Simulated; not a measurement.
# Ti5H (slab): what the fields show

Input file:

```
crystal:
  lattice:
    - [2.9381632084, 0.0, 0.0]
    - [-1.4690816042, 2.5445239789, 0.0]
    - [0.0, 0.0, 26.2117060745]
  atoms:
    - { symbol: Ti, position: [0.6666666667, 0.3333333333, 0.1526035729] }
    - { symbol: Ti, position: [0.3333333333, 0.6666666667, 0.2413132777] }
    - { symbol: Ti, position: [0.6666666667, 0.3333333333, 0.3306032017] }
    - { symbol: Ti, position: [0.3333333333, 0.6666666667, 0.4219530445] }
    - { symbol: Ti, position: [0.6666666667, 0.3333333333, 0.5040383879] }
    - { symbol: H, position: [1.1111111111, -0.1111111111, 0.5360851382], spin: 1.0 }
basis:
  ecutwfc: 420
kpoints:
  mp_grid: { grid: [9, 9, 1] }
hamiltonian:
  xc: pbe
  pseudopotentials: { kind: paw, paw: { folder: soft_1 } }
scf:
  occupations: { method: gaussian, width: 0.1 }
output:
  forces: true
  eigenvalues: true
  populations: true
  write_density: true
  write_potential: true
  elf: true
  volumetric_format: npy
magnetization:
  spin_polarized: true
efield:
  axis: 3
  dipole_correction: true
  ramp_width: 0.04
```

Launched as:

```sh
dft run input.yaml --threads 1 --pin off --max-ram 3072MiB --backend cpu --events-out ev --progress --plain --runs-dir out
```

A point of a scan over the structure, not its minimum; not relaxed (largest force 1.6 eV/Å); the SCF solution may not be the lowest one; PAW files of the earlier set (soft_1); spin-polarised.

Method: DFT PBE, scalar-relativistic, plane waves, PAW.

Core electrons are frozen (PAW), and the valence fields are smoothed inside the atomic spheres.

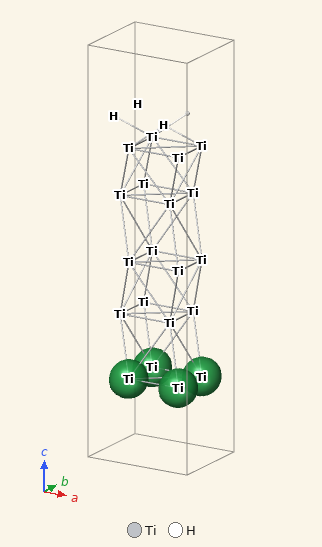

Figure 1. Isosurfaces of the spin density at +0.08 (green) and −0.08 e/Å³ (red), seen slightly off an axis. Sticks mark near contacts.

Q: Describe the spin distribution.

A: The spin density sits on Ti: +0.7 μB in one cell of 6 atoms, with smaller moments on other sites: Ti (up to −0.07 μB): a single local moment. The cell of the calculation (6 atoms) carries 1.0 μB of net spin moment. Only one sign reaches the isovalue.

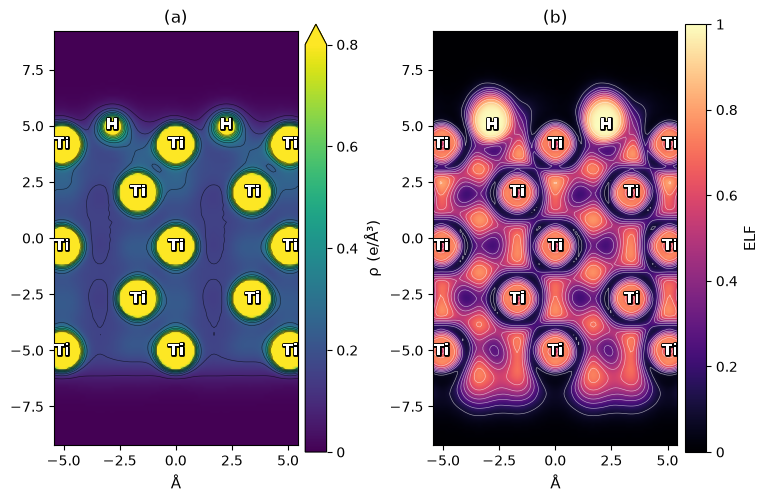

Figure 2. (a) valence charge density (pseudo); (b) ELF on the (110) plane of the calculation cell, a cut from vacuum to vacuum.

Q: Read the bonding off the picture.

A:
- The section cuts through Ti and H sites.
- Ti–Ti (2.74 Å): ρ at the midpoint is about 0.23 e/Å³; the ELF is about 0.20 at the midpoint (no localised pair shows between them).
- Ti–Ti (2.88 Å): the density is about 0.2 e/Å³ at the midpoint; the ELF is about 0.25 at the midpoint (no localised pair shows between them).
- Ti–Ti (2.93 Å): ρ at the midpoint is about 0.18 e/Å³; the ELF is about 0.20 at the midpoint: no shared electron pair shows on this line.
- The density dies away to nearly zero in the vacuum.
- The features right at Ti lie inside the PAW spheres, where the map follows smoothed inner orbitals and isn't to be read closely.

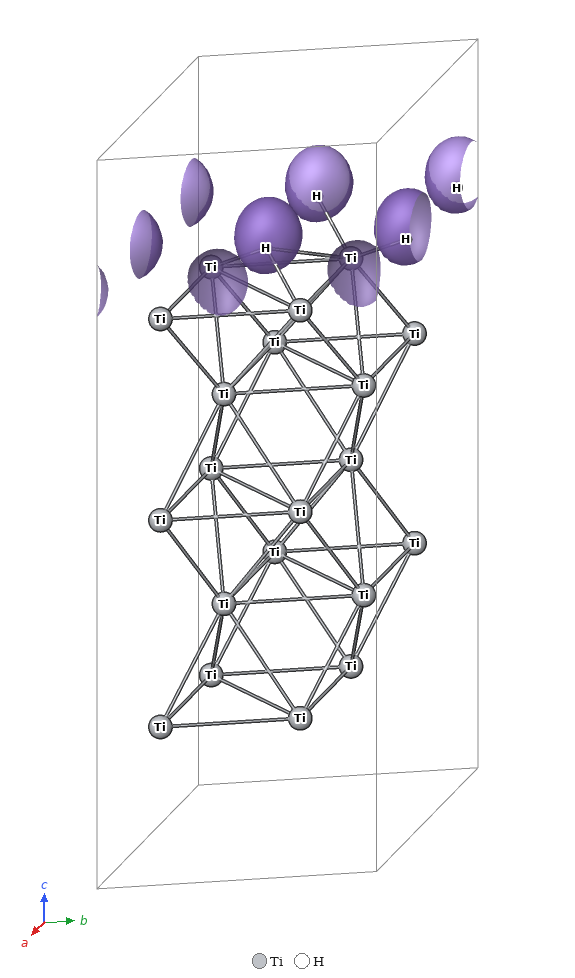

Figure 3. Isosurface of the electron localisation function at 0.85 (purple), seen at an oblique angle. Only the valence region is drawn (cores and ρ < 0.01 e/Å³ removed). Sticks mark near contacts.

Q: Where are the electrons localised?

A: At this value the surface marks out one region around a hydrogen nucleus, counted in one cell of 6 atoms. Counts are for one cell; the picture repeats the cell along the surface. Profiles from the grid: Ti–H (1.72 Å): the ELF climbs to about 1 towards the hydrogen.

Timing: the PBE single point behind this (6 atoms in its input) took 2.3 min on one thread of Intel Xeon 6975P-C (Granite Rapids), with a peak memory of 1 GiB. The host was shared with other jobs. The program was a development build.
